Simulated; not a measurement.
# ZnS: symmetry broken, then relaxed, part 2 of 3

Aim: for ZnS, break the symmetry and see whether a relaxation comes back.

DFT LDA, scalar-relativistic, plane waves, PAW.

### 5 Relaxing from there

The input, input.yaml:

```yaml
crystal:
  lattice:
    - [3.7418546051, 0.0, 0.0]
    - [0.0, 6.4810822906, 0.0]
    - [0.0, 0.0, 12.2586683531]
  atoms:
    - { symbol: Zn, position: [0.0006708762, 0.0004093349, 0.0002597326] }
    - { symbol: Zn, position: [0.5006708762, 0.5004093349, 0.0002597326] }
    - { symbol: Zn, position: [0.5006708762, 0.5004093349, 0.5002597326] }
    - { symbol: Zn, position: [0.0006708762, 0.0004093349, 0.5002597326] }
    - { symbol: Zn, position: [1.0006708762, 0.3337426682, 0.2501301564] }
    - { symbol: Zn, position: [0.5006708762, 0.8337426682, 0.2501301564] }
    - { symbol: Zn, position: [0.4899368563, 0.1605266426, 0.74902056] }
    - { symbol: Zn, position: [1.0006708762, 0.6670760016, 0.7501301564] }
    - { symbol: S, position: [0.5006708762, 0.5004093349, 0.1872585677] }
    - { symbol: S, position: [0.0006708762, 0.0004093349, 0.1872585677] }
    - { symbol: S, position: [0.5006708762, 0.5004093349, 0.6872585677] }
    - { symbol: S, position: [0.0006708762, 0.0004093349, 0.6872585677] }
    - { symbol: S, position: [1.0006708762, 0.3337426682, 0.4376289425] }
    - { symbol: S, position: [0.5006708762, 0.8337426682, 0.4376289425] }
    - { symbol: S, position: [0.5006708762, 0.1670760016, 0.9376289425] }
    - { symbol: S, position: [1.0006708762, 0.6670760016, 0.9376289425] }
basis:
  ecutwfc: 420
kpoints:
  mp_grid: { grid: [6, 4, 2] }
hamiltonian:
  xc: lda
scf:
  occupations: { method: gaussian, width: 0.05 }
output:
  forces: true
  stress: true
  eigenvalues: true
relax:
  adjacent_minimum: "off"
  f_tol: 0.01
  max_steps: 80
  cell: { stress_tol: 0.1 }
```

On the command line:

```bash
> dft run input.yaml --threads 2 --pin off --max-ram 5120MiB --backend cpu --events-out ev --progress --plain --runs-dir out
```

The program printed:

```text
Warning: RAYON_NUM_THREADS=2 ignored (pool sized by the plan → 2); use --threads N
Engine: dft, x86_64-unknown-linux-gnu
Pseudopotentials: kind: paw
Pseudopotential: Zn, paw, valence charge 12, recommended cutoff 420 eV (normal), Zn.paw
Pseudopotential: S, paw, valence charge 6, recommended cutoff 420 eV (normal), S.paw
Functional definition: SPW92
  exchange = slater_x
  correlation = pw_c
Crystal: 16 atoms, lattice volume = 297.288 Å³
Basis set: ecut = 420 eV, 5821 PW (Γ)
Bands: 88, of which v1, the nominal top of the filled ones, is band 72 counted from 1 (71 counted from 0)
Symmetry: 1 space group operations
Space group: P1 (ITA 1), of the structure as read, at distance tolerance 6.7e-5 Å
k-points: 28 of 48 (time reversal used)
Non-local potential: Zn, projectors of the file, l = 0: 2, l = 1: 2, l = 2: 3, l = 3: 1
Non-local potential: S, projectors of the file, l = 0: 2, l = 1: 2, l = 2: 2
PAW form: soft (Blöchl's): semilocal exchange-correlation on the pseudo side does not see the compensation charge
PAW frozen core: Zn, regenerated for the run's functional, and the local potential with it (the file was generated under x = pbe(κ = 0.804, μ = 0.2195149727645171), c = pbe(β = 0.06672455060314922))
PAW frozen core: S, regenerated for the run's functional, and the local potential with it (the file was generated under x = pbe(κ = 0.804, μ = 0.2195149727645171), c = pbe(β = 0.06672455060314922))
PAW one-centre angular grid: Zn, 590 points (default); XC on 64 Gauss nodes
PAW one-centre angular grid: S, 110 points (default); XC on 64 Gauss nodes
Initial density: superposition of atomic densities (neutral atoms: chi_scale 0, normalization atom), corrected by the library's trained network
Initial wavefunctions: pseudopotential atomic-orbital guess
Functional: x = slater, c = lda
SCF iter   1: F=—  HF=-32939.515219 eV  |F-HF|=—  |Δ(HF+E_count)|=         —  Δρ=7.11e-3  dr2=1.32e-1  ethr=1.77e-3  ⟨swp⟩=9.8  Hψ=11892  notcnv=0  defer=17
preconditioner: auto → Resta (q_TF=auto, 2.418 Å⁻¹)  ε∞=6.7  [insulator: Δε(μ)=2.092 eV  Ē_g=10.818 eV  σ=0.050 eV  W_gap=1.00  n_scr=70 (ndim 8)  ℏωp=25.8 eV  f_vac=0.023  D(μ)=0.00/eV (n_scr^D=0)  ε∞_Penn≈6.7]
SCF iter   2: F=—  HF=-32939.482302 eV  |F-HF|=—  |Δ(HF+E_count)|=   3.29e-2  Δρ=3.26e-3  dr2=3.44e-2  ethr=9.20e-5  ⟨swp⟩=2.3  Hψ=4751  notcnv=0  defer=73
SCF iter   3: F=—  HF=-32939.475200 eV  |F-HF|=—  |Δ(HF+E_count)|=   7.10e-3  Δρ=2.25e-3  dr2=7.60e-3  ethr=2.39e-5  ⟨swp⟩=2.0  Hψ=4251  notcnv=0  defer=73
SCF iter   4: F=—  HF=-32939.471114 eV  |F-HF|=—  |Δ(HF+E_count)|=   4.09e-3  Δρ=4.50e-4  dr2=4.53e-4  ethr=5.28e-6  ⟨swp⟩=2.0  Hψ=3992  notcnv=0  defer=73
SCF iter   5: F=—  HF=-32939.471092 eV  |F-HF|=—  |Δ(HF+E_count)|=   2.25e-5  Δρ=8.48e-5  dr2=3.43e-5  ethr=3.14e-7  ⟨swp⟩=2.4  Hψ=4170  notcnv=0  defer=73
SCF iter   6: F=—  HF=-32939.471051 eV  |F-HF|=—  |Δ(HF+E_count)|=   4.06e-5  Δρ=3.63e-5  dr2=3.68e-6  ethr=2.38e-8  ⟨swp⟩=2.2  Hψ=4173  notcnv=0  defer=73
SCF iter   7: F=—  HF=-32939.471052 eV  |F-HF|=—  |Δ(HF+E_count)|=   7.27e-7  Δρ=8.12e-6  dr2=1.49e-7  ethr=2.55e-9  ⟨swp⟩=3.0  Hψ=4322  notcnv=0  defer=73
SCF iter   8: F=—  HF=-32939.471052 eV  |F-HF|=—  |Δ(HF+E_count)|=   4.08e-8  Δρ=8.03e-6  dr2=1.11e-7  ethr=6.94e-11  ⟨swp⟩=9.7  Hψ=10952  notcnv=0
SCF iter   9: F=-32939.471052 eV  HF=-32939.471052 eV  |F-HF|=5.19e-9  |Δ(HF+E_count)|=   6.09e-8  Δρ=1.38e-6  dr2=5.03e-9  ethr=6.94e-11  ⟨swp⟩=4.0  Hψ=8398  notcnv=0
SCF 1 converged in 9 iterations: F = -32939.471052 eV  dr2 = 5.03e-9
relax step   1: F+E_penalty+E_count = -32939.47105203 eV  Δ(F+E_penalty+E_count) = +0.000e0 eV  max|allowed force component| = 3.593e-1 eV/Å  Δτ_max = 0.0000 Å  P = +0.013 GPa  Ω = 297.288 Å³  (9 SCF iters, dr2 threshold 1.00e-7 eV, accepted)
Crystal: 16 atoms, lattice volume = 297.271 Å³
Initial density: handed on by an earlier stage of this run
Initial wavefunctions: those handed on with the density
iter 1 solved again at ethr=3.34e-7 eV; its pass at ethr=3.10e-3 eV (dr2=4.81e-4 eV) is discarded
SCF iter   1: F=—  HF=-32939.480173 eV  |F-HF|=—  |Δ(HF+E_count)|=         —  Δρ=4.92e-4  dr2=4.97e-4  ethr=3.34e-7  ⟨swp⟩=2.3  Hψ=10895  notcnv=0
preconditioner: auto → Resta (q_TF=auto, 2.418 Å⁻¹)  ε∞=6.7  [insulator: Δε(μ)=2.157 eV  Ē_g=10.834 eV  σ=0.050 eV  W_gap=1.00  n_scr=70 (ndim 8)  ℏωp=25.8 eV  f_vac=0.019  D(μ)=0.00/eV (n_scr^D=0)  ε∞_Penn≈6.7]
SCF iter   2: F=—  HF=-32939.480023 eV  |F-HF|=—  |Δ(HF+E_count)|=   1.49e-4  Δρ=2.44e-4  dr2=1.26e-4  ethr=3.34e-7  ⟨swp⟩=2.2  Hψ=4052  notcnv=0
SCF iter   3: F=—  HF=-32939.479987 eV  |F-HF|=—  |Δ(HF+E_count)|=   3.64e-5  Δρ=8.67e-5  dr2=2.20e-5  ethr=8.75e-8  ⟨swp⟩=2.0  Hψ=4243  notcnv=0
SCF iter   4: F=—  HF=-32939.479979 eV  |F-HF|=—  |Δ(HF+E_count)|=   8.37e-6  Δρ=3.24e-5  dr2=6.20e-6  ethr=1.52e-8  ⟨swp⟩=2.0  Hψ=4248  notcnv=0
SCF iter   5: F=-32939.479977 eV  HF=-32939.479977 eV  |F-HF|=2.68e-7  |Δ(HF+E_count)|=   1.76e-6  Δρ=8.36e-6  dr2=5.04e-7  ethr=1.11e-9  ⟨swp⟩=5.3  Hψ=10574  notcnv=0
SCF 2 converged in 5 iterations: F = -32939.479977 eV  dr2 = 5.04e-7
relax step   2: F+E_penalty+E_count = -32939.47997671 eV  Δ(F+E_penalty+E_count) = -8.925e-3 eV  max|allowed force component| = 2.091e-1 eV/Å  Δτ_max = 0.0173 Å  P = +0.005 GPa  Ω = 297.271 Å³  energy of the carried Pulay correction = +6.223e-6 eV  (5 SCF iters, dr2 threshold 1.60e-6 eV, accepted)
Crystal: 16 atoms, lattice volume = 297.258 Å³
iter 1 solved again at ethr=9.33e-7 eV; its pass at ethr=3.10e-3 eV (dr2=1.34e-3 eV) is discarded
SCF iter   1: F=—  HF=-32939.486172 eV  |F-HF|=—  |Δ(HF+E_count)|=         —  Δρ=9.35e-4  dr2=1.40e-3  ethr=9.33e-7  ⟨swp⟩=2.7  Hψ=11039  notcnv=0
preconditioner: auto → Resta (q_TF=auto, 2.418 Å⁻¹)  ε∞=6.7  [insulator: Δε(μ)=2.160 eV  Ē_g=10.834 eV  σ=0.050 eV  W_gap=1.00  n_scr=70 (ndim 8)  ℏωp=25.8 eV  f_vac=0.019  D(μ)=0.00/eV (n_scr^D=0)  ε∞_Penn≈6.7]
SCF iter   2: F=—  HF=-32939.485710 eV  |F-HF|=—  |Δ(HF+E_count)|=   4.62e-4  Δρ=4.56e-4  dr2=3.23e-4  ethr=9.33e-7  ⟨swp⟩=2.2  Hψ=4109  notcnv=0
SCF iter   3: F=—  HF=-32939.485611 eV  |F-HF|=—  |Δ(HF+E_count)|=   9.91e-5  Δρ=1.07e-4  dr2=3.02e-5  ethr=2.24e-7  ⟨swp⟩=2.0  Hψ=4266  notcnv=0
SCF iter   4: F=—  HF=-32939.485601 eV  |F-HF|=—  |Δ(HF+E_count)|=   9.79e-6  Δρ=5.01e-5  dr2=9.46e-6  ethr=2.09e-8  ⟨swp⟩=2.0  Hψ=4249  notcnv=0
SCF iter   5: F=-32939.485598 eV  HF=-32939.485599 eV  |F-HF|=9.34e-7  |Δ(HF+E_count)|=   2.14e-6  Δρ=1.68e-5  dr2=1.54e-6  ethr=1.11e-9  ⟨swp⟩=5.8  Hψ=11192  notcnv=0
SCF 3 converged in 5 iterations: F = -32939.485598 eV  dr2 = 1.54e-6
relax step   3: F+E_penalty+E_count = -32939.48559803 eV  Δ(F+E_penalty+E_count) = -5.621e-3 eV  max|allowed force component| = 4.419e-3 eV/Å  Δτ_max = 0.0367 Å  P = +0.001 GPa  Ω = 297.258 Å³  energy of the carried Pulay correction = +1.102e-5 eV  (5 SCF iters, dr2 threshold 1.60e-6 eV, accepted)
Initial wavefunctions: pseudopotential atomic-orbital guess (no wavefunctions were taken with the density)
iter 1 solved again at ethr=2.01e-7 eV; its pass at ethr=3.10e-3 eV (dr2=2.89e-4 eV) is discarded
SCF iter   1: F=—  HF=-32939.485620 eV  |F-HF|=—  |Δ(HF+E_count)|=         —  Δρ=1.67e-5  dr2=1.54e-6  ethr=2.01e-7  ⟨swp⟩=3.0  Hψ=17957  notcnv=0
preconditioner: auto → Resta (q_TF=auto, 2.418 Å⁻¹)  ε∞=6.7  [insulator: Δε(μ)=2.159 eV  Ē_g=10.834 eV  σ=0.050 eV  W_gap=1.00  n_scr=70 (ndim 8)  ℏωp=25.8 eV  f_vac=0.019  D(μ)=0.00/eV (n_scr^D=0)  ε∞_Penn≈6.7]
SCF iter   2: F=—  HF=-32939.485581 eV  |F-HF|=—  |Δ(HF+E_count)|=   3.92e-5  Δρ=1.00e-5  dr2=7.91e-7  ethr=1.07e-9  ⟨swp⟩=2.0  Hψ=3760  notcnv=0
SCF iter   3: F=—  HF=-32939.485581 eV  |F-HF|=—  |Δ(HF+E_count)|=   9.02e-8  Δρ=8.74e-6  dr2=3.16e-7  ethr=5.49e-10  ⟨swp⟩=2.0  Hψ=4163  notcnv=0
SCF iter   4: F=—  HF=-32939.485581 eV  |F-HF|=—  |Δ(HF+E_count)|=   1.12e-7  Δρ=1.38e-6  dr2=6.36e-9  ethr=2.19e-10  ⟨swp⟩=2.0  Hψ=4277  notcnv=0
SCF iter   5: F=—  HF=-32939.485581 eV  |F-HF|=—  |Δ(HF+E_count)|=   1.21e-9  Δρ=7.19e-7  dr2=1.36e-9  ethr=4.42e-12  ⟨swp⟩=2.0  Hψ=4372  notcnv=0
SCF iter   6: F=-32939.485581 eV  HF=-32939.485581 eV  |F-HF|=6.55e-10  |Δ(HF+E_count)|=  2.11e-10  Δρ=4.70e-7  dr2=4.24e-10  ethr=1.00e-12  ⟨swp⟩=5.0  Hψ=8993  notcnv=0
SCF 4 converged in 6 iterations: F = -32939.485581 eV  dr2 = 4.24e-10
relax step   4: F+E_penalty+E_count = -32939.48558096 eV  Δ(F+E_penalty+E_count) = +1.708e-5 eV  max|allowed force component| = 4.546e-3 eV/Å  Δτ_max = 0.0000 Å  P = +0.001 GPa  Ω = 297.258 Å³  stress off target by 3.49e-3 GPa  SCF on the basis re-selected at this cell (its energy is not comparable with the rows above)  (6 SCF iters)
basis re-selected at this cell: Δ(F+E_penalty+E_count) = +1.708e-5 eV, ΔP = +0.000 GPa vs the last step (what re-selecting the basis moved, of the pressure what is left beyond the Pulay correction that the steps carried, after the strain that the cell walked since its last selection, with what the two solves' SCF thresholds leave and, on support functions, any second-order correction that the steps lacked; it is no measure of the basis error at this ecutwfc). This SCF's stress stands 3.49e-3 GPa from its target on what of the cell is left free (relax.cell.stress_tol is 1.00e-1 GPa) and its largest allowed force component is 4.55e-3 eV/Å (relax.f_tol is 1.00e-2 eV/Å): within both
SCF converged after 6 iterations
Free energy (F): -32939.485581 eV
Harris-Foulkes:  -32939.485581 eV  (|F-HF|=6.55e-10)
Internal energy: -32939.485581 eV  (E = F + TS)
E sigma→0 (E₀):  -32939.485581 eV
Fermi energy:    7.406301 eV
--- Per-component energies (eV) ---
  E_band       = 70.618974
  E_kinetic    = 1922.215401
  E_local      = -16064.120703  (includes V_loc(G=0)·N_el)
  E_nonlocal   = 5167.634306
  E_hartree    = 6703.150597
  E_xc         = -1860.829758
  E_vxc        = -1138.576946  (∫ρ·V_xc dr)
  E_paw        = -18597.745634  (= ΣΔE_a)
  E_vpaw       = -3222.833835  (= ΣTr[D̂ρ^β])
  E_aug_tail   = -0.002944  (compensation charges beyond the density's cutoff)
  E_ewald      = -10223.469558
  E_core_change = 13.682711  (= ΣΔE_core)
  E_smearing   = -0.000000  (= −TS)
  E_closure    = 0.000000  (closes the sum)
  Σ components = -32939.485581   (vs F -32939.485581, Δ=0.00e0)
--- Forces (eV/Å), atoms counted from 1 ---
  atom   1  Zn    -0.00135174    -0.00092323     0.00049198
  atom   2  Zn    -0.00029009    -0.00092703     0.00160948
  atom   3  Zn     0.00052779     0.00058469    -0.00020160
  atom   4  Zn    -0.00134993    -0.00123336     0.00119113
  atom   5  Zn    -0.00030535    -0.00054321     0.00014853
  atom   6  Zn    -0.00012128     0.00005709     0.00023566
  atom   7  Zn     0.00454586     0.00047582    -0.00061515
  atom   8  Zn    -0.00233172     0.00066539    -0.00080981
  atom   9  S     -0.00045932    -0.00007389    -0.00047854
  atom  10  S      0.00034518     0.00007925    -0.00065543
  atom  11  S     -0.00015598     0.00064968    -0.00109658
  atom  12  S      0.00120805     0.00073568     0.00015265
  atom  13  S     -0.00055955    -0.00020318    -0.00085399
  atom  14  S      0.00067637     0.00055610    -0.00127932
  atom  15  S     -0.00028564     0.00017384     0.00136188
  atom  16  S     -0.00008710    -0.00007009     0.00078414
  max |Σ_I F_I| component: 1.50e-5 eV/Å
--- Stress (GPa, compression-positive) ---
       -0.002938      -0.001629       0.000382
       -0.001629       0.002962       0.000511
        0.000382       0.000511       0.001983
  P = ⅓ Tr σ = 0.0007 GPa (0.007 kbar)
--- Band table (eV; the first three rows and the last of 28) ---
  k-point 0: bands = ["-7.2556", "-6.7811", "-6.7680", "-6.1936", "-6.1873", "-6.0149", "-6.0077", "-5.8256", "-0.4939", "-0.4244", "-0.4165", "-0.4150", "-0.4146", "-0.3941", "-0.3906", "-0.3722", "-0.3720", "-0.3460", "-0.3456", "-0.3328", "-0.3066", "-0.3063", "-0.3028", "-0.2958", "-0.1889", "-0.1695", "-0.1093", "-0.0832", "-0.0570", "-0.0340", "0.1064", "0.1066", "0.1102", "0.1154", "0.1154", "0.1494", "0.1494", "0.1626", "0.1683", "0.1686", "0.1760", "0.1807", "0.2163", "0.2627", "0.3092", "0.3323", "0.3651", "0.3700", "0.5345", "0.7418", "1.0928", "1.5227", "1.7640", "3.0600", "3.2408", "3.2655", "3.6409", "3.8489", "4.5326", "4.5435", "4.5650", "5.0734", "5.3439", "5.3475", "5.3488", "5.7938", "5.7966", "5.8061", "5.8092", "6.2735", "6.3245", "6.3266", "8.4858", "9.4167", "9.4180", "9.4338", "9.6666", "9.8622", "9.9241", "10.4608", "11.0551", "11.7720", "12.3789", "12.4436", "12.4471", "12.5625", "12.7021", "12.7708"]
  k-point 1: bands = ["-7.1233", "-7.1230", "-6.3738", "-6.3736", "-6.1406", "-6.1404", "-5.8806", "-5.8802", "-0.4456", "-0.4453", "-0.4328", "-0.4326", "-0.3992", "-0.3990", "-0.3989", "-0.3987", "-0.3210", "-0.3208", "-0.3206", "-0.3205", "-0.3162", "-0.3160", "-0.2633", "-0.2630", "-0.1929", "-0.1928", "-0.0920", "-0.0919", "-0.0829", "-0.0826", "0.0116", "0.0118", "0.1109", "0.1111", "0.1111", "0.1112", "0.1587", "0.1589", "0.1590", "0.1591", "0.1660", "0.1661", "0.2010", "0.2011", "0.3035", "0.3039", "0.3432", "0.3432", "0.9966", "0.9973", "1.4998", "1.5001", "1.6128", "1.6130", "3.5643", "3.5648", "4.0433", "4.0436", "4.6263", "4.6269", "5.0824", "5.0827", "5.0915", "5.0916", "5.4721", "5.4725", "5.4757", "5.4758", "6.1610", "6.1614", "6.1635", "6.1637", "9.3585", "9.3587", "9.5572", "9.5574", "9.7766", "9.7776", "10.2038", "10.2041", "10.8220", "10.8234", "12.4060", "12.4068", "12.6198", "12.6203", "12.6237", "12.6245"]
  k-point 2: bands = ["-7.1376", "-6.6825", "-6.6694", "-6.4191", "-6.1424", "-6.1309", "-6.1210", "-5.8411", "-0.4904", "-0.4374", "-0.4270", "-0.4200", "-0.4087", "-0.3998", "-0.3920", "-0.3476", "-0.3439", "-0.3361", "-0.3203", "-0.3194", "-0.3173", "-0.3063", "-0.2957", "-0.2722", "-0.2127", "-0.2098", "-0.1910", "-0.1354", "-0.0940", "-0.0786", "0.0406", "0.0827", "0.0914", "0.0963", "0.1041", "0.1227", "0.1255", "0.1366", "0.1476", "0.1512", "0.1523", "0.1623", "0.1685", "0.1755", "0.2072", "0.2235", "0.3998", "0.5441", "0.6975", "1.1972", "1.5730", "1.7119", "2.5344", "2.7801", "3.2070", "3.2318", "4.0215", "4.0352", "4.4838", "4.5167", "4.6950", "4.7055", "5.0712", "5.0733", "5.1191", "5.2076", "5.4279", "5.4852", "5.5812", "5.5873", "6.1229", "6.1799", "9.3011", "9.5947", "9.7489", "10.0535", "10.1468", "10.3488", "10.6407", "10.6620", "11.1124", "11.7773", "11.9449", "12.0681", "12.3028", "12.6558", "12.7347", "12.7680"]
  k-point 27: bands = ["-6.1416", "-6.1413", "-6.1412", "-6.1409", "-5.8815", "-5.8814", "-5.8813", "-5.8810", "-0.4457", "-0.4456", "-0.4455", "-0.4454", "-0.3167", "-0.3165", "-0.3164", "-0.3163", "-0.2631", "-0.2629", "-0.2628", "-0.2628", "-0.0921", "-0.0920", "-0.0919", "-0.0919", "-0.0827", "-0.0826", "-0.0825", "-0.0823", "0.0119", "0.0120", "0.0121", "0.0124", "0.1658", "0.1658", "0.1659", "0.1659", "0.2008", "0.2009", "0.2010", "0.2010", "0.3025", "0.3028", "0.3029", "0.3031", "0.3425", "0.3428", "0.3429", "0.3429", "0.9955", "0.9964", "0.9964", "0.9970", "1.4973", "1.4978", "1.4980", "1.4983", "3.5639", "3.5643", "3.5645", "3.5651", "4.0472", "4.0475", "4.0479", "4.0481", "4.6243", "4.6252", "4.6253", "4.6260", "5.0948", "5.0949", "5.0953", "5.0954", "9.7813", "9.7821", "9.7822", "9.7834", "10.2078", "10.2080", "10.2081", "10.2091", "10.8224", "10.8243", "10.8250", "10.8265", "12.6581", "12.6588", "12.6593", "12.6599"]
--- Relaxed structure (3 steps of the walk, 3 accepted, 1 SCFs on fresh bases) ---
  F+E_penalty+E_count = -32939.48558096 eV   max|allowed force component| = 4.546e-3 eV/Å   (the final SCF, on the basis selected at the relaxed cell)
  cell:  # Å, volume = 297.2579 Å³
    - [3.742832163905674, 9.649684847925374e-5, -3.6961508554747393e-5]
    - [0.0001671374443371482, 6.479344714332002, -0.00011568201013303666]
    - [-0.00012108938561785937, -0.00021880718883906744, 12.257502993235784]
  atoms:
    - { symbol: Zn, position: [0.00019331482832259396, 1.4001672568484255e-5, 0.00022356373384796948] }
    - { symbol: Zn, position: [0.5001738440606258, 0.49999486566025886, 0.00017477977624139664] }
    - { symbol: Zn, position: [0.5000363879292419, 0.5000707586164354, 0.5002489365733019] }
    - { symbol: Zn, position: [4.248340386069504e-5, 0.00012489302135685156, 0.5001794294569011] }
    - { symbol: Zn, position: [1.00020903205097, 0.3334646803315496, 0.25007421951326747] }
    - { symbol: Zn, position: [0.500052140015166, 0.8334146583221936, 0.25008483813362037] }
    - { symbol: Zn, position: [0.4991745155830625, 0.16645047999280116, 0.7500715394692096] }
    - { symbol: Zn, position: [1.0001442579245388, 0.6665000852668258, 0.7500829566516913] }
    - { symbol: S, position: [0.5001851541711787, 0.5000393438237851, 0.18715270691960523] }
    - { symbol: S, position: [3.91719623853877e-5, 4.3465248337465695e-5, 0.18718838201876978] }
    - { symbol: S, position: [0.5000535823763013, 0.49987044997179597, 0.6872029607653397] }
    - { symbol: S, position: [-0.0006475994099287467, -0.00012492837360554747, 0.6871499416427962] }
    - { symbol: S, position: [1.0000762878894909, 0.3335106399001324, 0.4375471070972277] }
    - { symbol: S, position: [0.5000038481116817, 0.8334513603254118, 0.4375563231323171] }
    - { symbol: S, position: [0.5001073308177469, 0.1665684734346358, 0.9375266355408722] }
    - { symbol: S, position: [1.0001562475853563, 0.6666067721855194, 0.9375356799749914] }
```

It took 49 s on 2 threads of AMD EPYC 9R45 (Zen 5), shared host; peak memory 0.91 GiB.

Relaxation path:

| step | energy from step 1 (eV/cell) | largest force component (eV/Å) | pressure (GPa) | volume (Å³) |
| --- | --- | --- | --- | --- |
| 1 | 0.0000 | 0.3593 | 0.01 | 297.29 |
| 2 | -0.0089 | 0.2091 | 0.01 | 297.27 |
| 3 | -0.0145 | 0.0044 | 0.00 | 297.26 |
| 4 | -0.0145 | 0.0045 | 0.00 | 297.26 |

Step 1 is the start. Step 4 repeats the geometry before it on a plane-wave basis chosen anew for that cell, so its energy need not be comparable with the rows above.

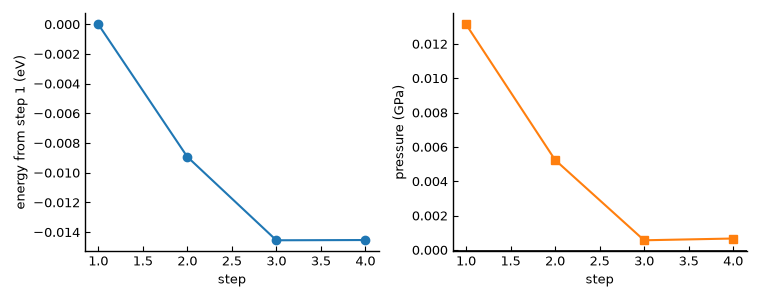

Energy and pressure along the relaxation.

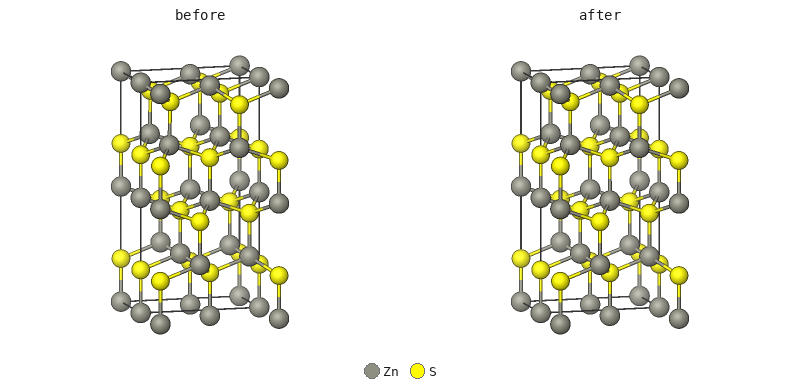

Before and after, at one scale. The change is too small to see at this scale.

|  | before | after | change |
| --- | --- | --- | --- |
| a (Å) | 3.742 | 3.743 | 0.0 % |
| b (Å) | 6.481 | 6.479 | 0.0 % |
| c (Å) | 12.259 | 12.258 | 0.0 % |
| volume (Å³/atom) | 18.58 | 18.58 | 0.0 % |
| shortest distance (Å) | 2.236 | 2.292 | +2.5 % |
| space group (0.01 Å) | P1 | P6_3mc | changed |

(Continued in part 3 of 3.)
